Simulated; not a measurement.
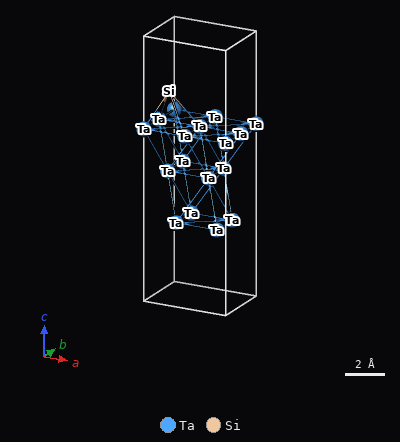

Figure 1. The structure (ball-and-stick view of the cell of the calculation, with the vacuum cut short, seen slightly off an axis).

# Ta$_{12}$Si: single-point calculation

System: Ta$_{12}$Si (slab, 13 atoms in the cell).
Method: DFT, PBE, plane waves, PAW, PAW set soft_1, no spin polarisation.

The structure derives from an entry of the Crystallography Open Database. Figures and captions count atoms from 1; the log counts them from 0 in places.

## Input
```yaml
crystal:
  lattice:
    - [5.9723607039, 0.0, 0.0]
    - [-2.986180352, 5.1722160902, 0.0]
    - [0.0, 0.0, 20.3075820824]
  atoms:
    - { symbol: Ta, position: [0.3333333333, 0.1666666667, 0.1969707661] }
    - { symbol: Ta, position: [0.3333333333, 0.6666666667, 0.1969707661] }
    - { symbol: Ta, position: [0.8333333333, 0.1666666667, 0.1969707661] }
    - { symbol: Ta, position: [0.8333333333, 0.6666666667, 0.1969707661] }
    - { symbol: Ta, position: [0.1666666667, 0.3333333333, 0.3153261439] }
    - { symbol: Ta, position: [0.1666666667, 0.8333333333, 0.3153261439] }
    - { symbol: Ta, position: [0.6666666667, 0.3333333333, 0.3153261439] }
    - { symbol: Ta, position: [0.6666666667, 0.8333333333, 0.3153261439] }
    - { symbol: Ta, position: [0.0, 0.0, 0.4337090475] }
    - { symbol: Ta, position: [0.0, 0.5, 0.4337090475] }
    - { symbol: Ta, position: [0.5, 0.0, 0.4337090475] }
    - { symbol: Ta, position: [0.5, 0.5, 0.4337090475] }
    - { symbol: Si, position: [0.25, 0.1666666667, 0.5320247464] }
basis:
  ecutrho_ratio: 6
kpoints:
  mp_grid: { grid: [6, 6, 1] }
hamiltonian:
  xc: pbe
  pseudopotentials: { kind: paw, paw: { folder: soft_1 } }
scf:
  occupations: { method: gaussian, width: 0.1 }
  n_extra_bands: 8
output:
  forces: true
  eigenvalues: true
efield:
  axis: 3
  dipole_correction: true
  ramp_width: 0.04
```

Launch command:
```bash
dft run input.yaml --threads 4 --pin off --max-ram 12288MiB --backend cpu --events-out ev --progress --plain --runs-dir out
```

## Log
```
scf.n_extra_bands = 8 over 80 filled bands (N_el = 160.0): the run solves 88 bands
Engine: dft, x86_64-unknown-linux-gnu
Pseudopotentials: kind: paw
Pseudopotential: Ta, paw, valence charge 13, recommended cutoff 420 eV (normal), [file]
Pseudopotential: Si, paw, valence charge 4, recommended cutoff 420 eV (normal), [file]
Functional definition: PBE
  parameter kappa = 0.804
  parameter beta = 0.06672455060314922
  exchange = pbe_x(kappa = kappa, mu = beta*pi^2/3)
  correlation = pbe_c(beta = beta)
Crystal: 13 atoms, lattice volume = 627.308 Å³
Basis set: ecut = 420 eV, 12187 PW (Γ), exchange–correlation on 100×100×360 points (8 copies of the dense FFT grid, shifted against one another)
Bands: 88, of which v1, the nominal top of the filled ones, is band 80 counted from 1 (79 counted from 0)
Symmetry: 1 space group operations
Space group: P1 (ITA 1), of the structure as read, at distance tolerance 8.6e-5 Å
k-points: 20 of 36 (time reversal used)
Non-local potential: Ta, projectors of the file, l = 0: 3, l = 1: 2, l = 2: 2, l = 3: 1
Non-local potential: Si, projectors of the file, l = 0: 2, l = 1: 2, l = 2: 1
PAW form: soft (Blöchl's): semilocal exchange-correlation on the pseudo side does not see the compensation charge
PAW one-centre angular grid: Ta, 590 points (default); XC on 64 Gauss nodes
PAW one-centre angular grid: Si, 110 points (default); XC on 64 Gauss nodes
Initial density: superposition of atomic densities (neutral atoms: chi_scale 0, normalization atom)
Initial wavefunctions: pseudopotential atomic-orbital guess
Functional: x = pbe(κ = 0.804, μ = 0.2195149727645171), c = pbe(β = 0.06672455060314922)
SCF iter   1: F=—  HF=-119829.541930 eV  |F-HF|=—  |Δ(HF+E_count)|=         —  Δρ=3.74e-2  dr2=8.04e1  ethr=3.10e-3  p=-0.000 e·Å  D=-1.50e-6 V/Å  ΔV_dip=0.00 eV  dr2_dipole=5.90e0  V_vac-E_F(+/−)=7.05/7.05 eV  ⟨swp⟩=9.0  Hψ=8814  notcnv=0
efield: sawtooth ramp at fractional position 0.8445 (placed from the atoms, in the widest stretch of the axis that holds none; the zero of the levels goes with the place), width 0.0400; the density the first Hamiltonian is built on has a dipole p = -0.000 e·Å; the dipole correction subtracts the counter field D = -1.50e-6 V/Å, which shifts the + side's vacuum level by +0.00 eV against the − side's; the planar-averaged density in the ramp window peaks in size at 3.5e-6 e/Å³
preconditioner: auto → LDOS  [metal: Δε(μ)=0.004 eV  Ē_g=3.072 eV  σ=0.100 eV  W_gap=0.02  n_scr=98 (ndim 8)  ℏωp=11.9 eV  f_vac=0.508  D(μ)=17.99/eV (n_scr^D=122)  β→1.0]
SCF iter   2: F=—  HF=-119825.162833 eV  |F-HF|=—  |Δ(HF+E_count)|=    4.38e0  Δρ=2.56e-2  dr2=4.92e1  ethr=3.10e-3  p=-0.387 e·Å  D=-1.12e-1 V/Å  ΔV_dip=2.26 eV  dr2_dipole=1.74e1  V_vac-E_F(+/−)=5.18/2.91 eV  ⟨swp⟩=4.0  Hψ=4484  notcnv=0
SCF iter   3: F=—  HF=-119822.886199 eV  |F-HF|=—  |Δ(HF+E_count)|=    2.28e0  Δρ=6.09e-3  dr2=6.05e-1  ethr=3.10e-3  p=-0.071 e·Å  D=-2.06e-2 V/Å  ΔV_dip=0.42 eV  dr2_dipole=8.41e-2  V_vac-E_F(+/−)=5.37/4.96 eV  ⟨swp⟩=4.2  Hψ=4106  notcnv=0  defer=2
SCF iter   4: F=—  HF=-119822.889423 eV  |F-HF|=—  |Δ(HF+E_count)|=   3.22e-3  Δρ=2.45e-3  dr2=1.16e-1  ethr=3.78e-4  p=-0.062 e·Å  D=-1.78e-2 V/Å  ΔV_dip=0.36 eV  dr2_dipole=9.70e-3  V_vac-E_F(+/−)=5.01/4.65 eV  ⟨swp⟩=3.0  Hψ=3654  notcnv=0  defer=1
SCF iter   5: F=—  HF=-119822.874024 eV  |F-HF|=—  |Δ(HF+E_count)|=   1.54e-2  Δρ=6.89e-4  dr2=1.52e-2  ethr=7.27e-5  p=-0.048 e·Å  D=-1.37e-2 V/Å  ΔV_dip=0.28 eV  dr2_dipole=7.53e-3  V_vac-E_F(+/−)=4.95/4.67 eV  ⟨swp⟩=2.1  Hψ=3020  notcnv=0  defer=1
SCF iter   6: F=—  HF=-119822.874375 eV  |F-HF|=—  |Δ(HF+E_count)|=   3.51e-4  Δρ=3.08e-4  dr2=1.39e-3  ethr=9.48e-6  p=-0.053 e·Å  D=-1.53e-2 V/Å  ΔV_dip=0.31 eV  dr2_dipole=3.95e-5  V_vac-E_F(+/−)=4.95/4.64 eV  ⟨swp⟩=2.5  Hψ=2656  notcnv=0  defer=1
SCF iter   7: F=—  HF=-119822.874417 eV  |F-HF|=—  |Δ(HF+E_count)|=   4.21e-5  Δρ=1.12e-4  dr2=5.07e-4  ethr=8.69e-7  p=-0.055 e·Å  D=-1.59e-2 V/Å  ΔV_dip=0.32 eV  dr2_dipole=6.61e-5  V_vac-E_F(+/−)=4.93/4.61 eV  ⟨swp⟩=2.5  Hψ=3018  notcnv=0  defer=1
SCF iter   8: F=—  HF=-119822.874425 eV  |F-HF|=—  |Δ(HF+E_count)|=   8.53e-6  Δρ=4.07e-5  dr2=3.24e-5  ethr=3.17e-7  p=-0.056 e·Å  D=-1.62e-2 V/Å  ΔV_dip=0.33 eV  dr2_dipole=1.46e-7  V_vac-E_F(+/−)=4.93/4.60 eV  ⟨swp⟩=1.4  Hψ=1824  notcnv=0  defer=1
SCF iter   9: F=—  HF=-119822.874955 eV  |F-HF|=—  |Δ(HF+E_count)|=   5.30e-4  Δρ=1.20e-5  dr2=3.58e-6  ethr=2.02e-8  p=-0.057 e·Å  D=-1.64e-2 V/Å  ΔV_dip=0.33 eV  dr2_dipole=2.07e-7  V_vac-E_F(+/−)=4.93/4.60 eV  ⟨swp⟩=2.4  Hψ=2507  notcnv=0  defer=1
SCF iter  10: F=—  HF=-119822.874956 eV  |F-HF|=—  |Δ(HF+E_count)|=   5.91e-7  Δρ=5.68e-6  dr2=2.00e-6  ethr=2.24e-9  p=-0.057 e·Å  D=-1.65e-2 V/Å  ΔV_dip=0.34 eV  dr2_dipole=5.05e-7  V_vac-E_F(+/−)=4.93/4.59 eV  ⟨swp⟩=2.7  Hψ=2577  notcnv=0  defer=1
SCF iter  11: F=—  HF=-119822.874956 eV  |F-HF|=—  |Δ(HF+E_count)|=   6.57e-8  Δρ=1.82e-6  dr2=1.31e-7  ethr=1.25e-9  p=-0.057 e·Å  D=-1.65e-2 V/Å  ΔV_dip=0.34 eV  dr2_dipole=1.25e-8  V_vac-E_F(+/−)=4.93/4.59 eV  ⟨swp⟩=1.4  Hψ=1819  notcnv=0  defer=1
SCF iter  12: F=-119822.874956 eV  HF=-119822.874956 eV  |F-HF|=3.14e-9  |Δ(HF+E_count)|=   6.52e-9  Δρ=5.95e-7  dr2=6.10e-9  ethr=6.25e-11  p=-0.057 e·Å  D=-1.66e-2 V/Å  ΔV_dip=0.34 eV  dr2_dipole=8.86e-10  V_vac-E_F(+/−)=4.93/4.59 eV  ⟨swp⟩=8.7  Hψ=7454  notcnv=0
SCF 1 converged in 12 iterations: F = -119822.874956 eV  dr2 = 6.10e-9
  greatest PAW one-centre occupation: 0.999 electrons in one spin orbital (limit 2), on the Ta atom at site 6 (counted from 0), in its partial waves of l = 0
```

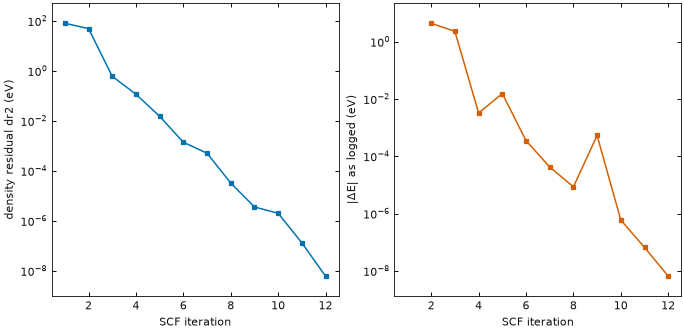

Figure 2. Convergence of the self-consistent field: density residual dr2 and size of the energy change against the SCF iteration. The residual falls at every step.

```
SCF converged after 12 iterations
Free energy (F): -119822.874956 eV
Harris-Foulkes:  -119822.874956 eV  (|F-HF|=3.14e-9)
Internal energy: -119822.769821 eV  (E = F + TS)
E sigma→0 (E₀):  -119822.822388 eV
Entropy (-TS):   -0.105135 eV (-8.087 meV/atom)
Fermi energy:    3.898676 eV
Dipole field:    D = -0.016539 V/Å  (p = -0.057337 e·Å, saw-weighted, corrected)
Work function:   Φ+ = 4.9282 eV   Φ− = 4.5922 eV
Levels:          The Fermi level and band energies are counted from a zero that moves with the ramp; work functions are not
--- Per-component energies (eV) ---
  E_band       = -3611.838336
  E_kinetic    = 4724.593801
  E_local      = -111726.040582  (includes V_loc(G=0)·N_el)
  E_nonlocal   = -109.329870
  E_hartree    = 53780.730513
  E_xc         = -3891.789891
  E_vxc        = -2824.760925  (∫ρ·V_xc dr)
  E_paw        = -100164.520958  (= ΣΔE_a)
  E_vpaw       = -1235.402613  (= ΣTr[D̂ρ^β])
  E_aug_tail   = 0.000204  (compensation charges beyond the density's cutoff)
  E_efield     = 0.000474  (sawtooth field / dipole correction)
  E_vefield    = -2.349879  (∫n·V_field dr)
  E_ewald      = 37563.586489
  E_smearing   = -0.105135  (= −TS)
  E_closure    = -0.000000  (closes the sum)
  Σ components = -119822.874956   (vs F -119822.874956, Δ=0.00e0)
--- Forces (eV/Å), atoms counted from 1 ---
  atom   1  Ta    -0.03271734    -0.00729285    -0.04451335
  atom   2  Ta    -0.02698171    -0.00349669    -0.10381125
  atom   3  Ta     0.00857406     0.00315377    -0.11224541
  atom   4  Ta     0.01591807     0.02375627    -0.12931344
  atom   5  Ta     0.00607893     0.09771773    -0.10790333
  atom   6  Ta     0.12851320    -0.04902957    -0.03183377
  atom   7  Ta     0.03726004    -0.03182628     0.14729543
  atom   8  Ta     0.03646922    -0.01650462     0.00535711
  atom   9  Ta    -1.24646346    -0.85889371    -0.83399144
  atom  10  Ta     0.11882108    -0.10290266     0.44817196
  atom  11  Ta     0.04044554    -0.06478750     0.39291309
  atom  12  Ta     0.00717374     0.38949028     0.36920661
  atom  13  Si     0.90690262     0.62061585     0.00063841
  max |Σ_I F_I| component: 2.94e-5 eV/Å
--- Band table (eV; the first three rows and the last of 20) ---
  k-point 0: bands = ["-64.0181", "-63.9138", "-63.8777", "-63.8550", "-63.8505", "-63.8473", "-63.8080", "-63.7697", "-63.7573", "-63.7440", "-63.7247", "-63.4822", "-30.8481", "-30.8192", "-30.8156", "-30.8014", "-30.7537", "-30.7517", "-30.7424", "-30.7066", "-30.6863", "-30.6150", "-30.5415", "-30.4377", "-30.3648", "-30.3557", "-30.3229", "-30.2901", "-30.1951", "-30.1912", "-30.1823", "-30.1797", "-30.1246", "-30.1093", "-30.0988", "-30.0806", "-30.0658", "-30.0473", "-30.0166", "-30.0063", "-29.9774", "-29.9600", "-29.9580", "-29.9349", "-29.8879", "-29.8833", "-29.7943", "-29.7555", "-4.0226", "-3.0408", "-1.5618", "-0.7961", "-0.3097", "-0.2976", "-0.2426", "-0.1764", "-0.1450", "-0.0653", "0.5393", "0.5788", "0.6463", "0.8339", "0.8546", "0.8716", "1.9177", "2.0186", "2.0714", "3.0851", "3.1543", "3.2890", "3.4311", "3.4565", "3.7780", "3.8602", "3.9065", "4.0238", "4.0489", "4.1860", "4.2039", "4.2510", "4.2613", "4.4908", "4.4937", "4.5112", "4.5449", "4.6121", "4.7455", "4.7532"]
  k-point 1: bands = ["-64.0175", "-63.9097", "-63.8777", "-63.8575", "-63.8505", "-63.8490", "-63.8051", "-63.7714", "-63.7572", "-63.7451", "-63.7252", "-63.4825", "-30.8273", "-30.7922", "-30.7789", "-30.7740", "-30.7294", "-30.7233", "-30.7156", "-30.6755", "-30.6529", "-30.5839", "-30.5402", "-30.4517", "-30.3814", "-30.3645", "-30.3187", "-30.2795", "-30.2195", "-30.2141", "-30.1799", "-30.1744", "-30.1616", "-30.1323", "-30.0849", "-30.0811", "-30.0732", "-30.0503", "-30.0377", "-30.0153", "-30.0038", "-29.9895", "-29.9722", "-29.9502", "-29.9117", "-29.8958", "-29.8212", "-29.7768", "-3.8404", "-2.8992", "-1.3823", "-0.5902", "-0.4052", "-0.1539", "-0.1343", "-0.0781", "0.0329", "0.0945", "0.6559", "0.7925", "0.8579", "0.9788", "1.0108", "1.0244", "1.9650", "2.0756", "2.1243", "2.8239", "3.0817", "3.2170", "3.4210", "3.4937", "3.6364", "3.6566", "3.7457", "3.8022", "3.8993", "3.9856", "4.1041", "4.1515", "4.3818", "4.4026", "4.4158", "4.4830", "4.5900", "4.6053", "4.6328", "4.6529"]
  k-point 2: bands = ["-64.0163", "-63.8985", "-63.8777", "-63.8675", "-63.8506", "-63.8503", "-63.7973", "-63.7768", "-63.7570", "-63.7475", "-63.7261", "-63.4830", "-30.7819", "-30.7268", "-30.7187", "-30.6893", "-30.6749", "-30.6615", "-30.6428", "-30.6139", "-30.5613", "-30.5358", "-30.4938", "-30.4700", "-30.4152", "-30.3918", "-30.3046", "-30.2776", "-30.2633", "-30.2541", "-30.2463", "-30.1996", "-30.1816", "-30.1493", "-30.1341", "-30.1240", "-30.1060", "-30.0835", "-30.0624", "-30.0551", "-30.0363", "-30.0202", "-30.0082", "-29.9751", "-29.9269", "-29.9199", "-29.8923", "-29.8022", "-3.4418", "-2.4846", "-1.0016", "-0.8290", "-0.0658", "0.0960", "0.2169", "0.2433", "0.4636", "0.5305", "0.8544", "1.2889", "1.3681", "1.3893", "1.4928", "1.5534", "2.0518", "2.1837", "2.2404", "2.5427", "2.7143", "2.8009", "2.9197", "3.0775", "3.2345", "3.2993", "3.4207", "3.4647", "3.7361", "3.7951", "3.8539", "3.8994", "3.9547", "4.0253", "4.0502", "4.1179", "4.3197", "4.4518", "4.5282", "4.6142"]
  k-point 19: bands = ["-64.0164", "-63.8846", "-63.8815", "-63.8748", "-63.8524", "-63.8489", "-63.7934", "-63.7737", "-63.7683", "-63.7453", "-63.7264", "-63.4830", "-30.7550", "-30.6924", "-30.6872", "-30.6614", "-30.6457", "-30.6271", "-30.5826", "-30.5705", "-30.5105", "-30.4964", "-30.4530", "-30.4315", "-30.4226", "-30.3647", "-30.3241", "-30.3205", "-30.3022", "-30.2726", "-30.2494", "-30.2436", "-30.2249", "-30.1973", "-30.1844", "-30.1571", "-30.1315", "-30.1189", "-30.0722", "-30.0636", "-30.0494", "-30.0341", "-30.0307", "-29.9605", "-29.9506", "-29.9454", "-29.9148", "-29.7841", "-3.2802", "-1.8372", "-1.6396", "-0.4362", "-0.1008", "0.4449", "0.4699", "0.6478", "0.7719", "0.8176", "0.8417", "1.5371", "1.7060", "1.7935", "1.9982", "2.0121", "2.0210", "2.1147", "2.2368", "2.3061", "2.5771", "2.6364", "2.7131", "2.7497", "2.9261", "2.9959", "3.1674", "3.2654", "3.2848", "3.3196", "3.5429", "3.5729", "3.6628", "3.7712", "3.9172", "4.1490", "4.1701", "4.2678", "4.4111", "4.5617"]
```

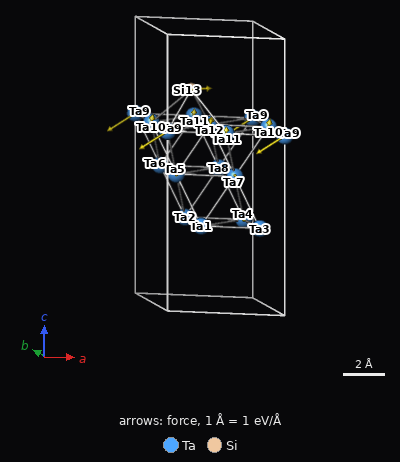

Figure 3. Forces on the atoms as yellow arrows (ball-and-stick view of the cell of the calculation, with the vacuum cut short, seen slightly off an axis; atoms are numbered from 1 in the order of the input); the smallest are left out. The largest act on Ta9 (1.73 eV/Å); Si13 (1.10 eV/Å); Ta12 (0.54 eV/Å). The geometry is not a stationary point of this energy.

## Results in brief

```tsv
quantity	value
outcome	converged
electrons treated	160
free energy	−119822.8750 eV
Fermi energy	3.899 eV
gap on the k-point mesh	none (metallic)
largest force (length of the vector)	1.728 eV/Å
hardware	4 threads of AMD EPYC (Zen 3), 32 GiB of memory available, shared host
wall time	26 s (CPU time 100 s)
peak memory	2 GiB
```

## Remarks

Settings chosen away from the usual ones: scf.n_extra_bands set to 8; basis.ecutrho_ratio set to 6; basis.ecutwfc removed. Spin–orbit coupling is left out, which matters for Ta.
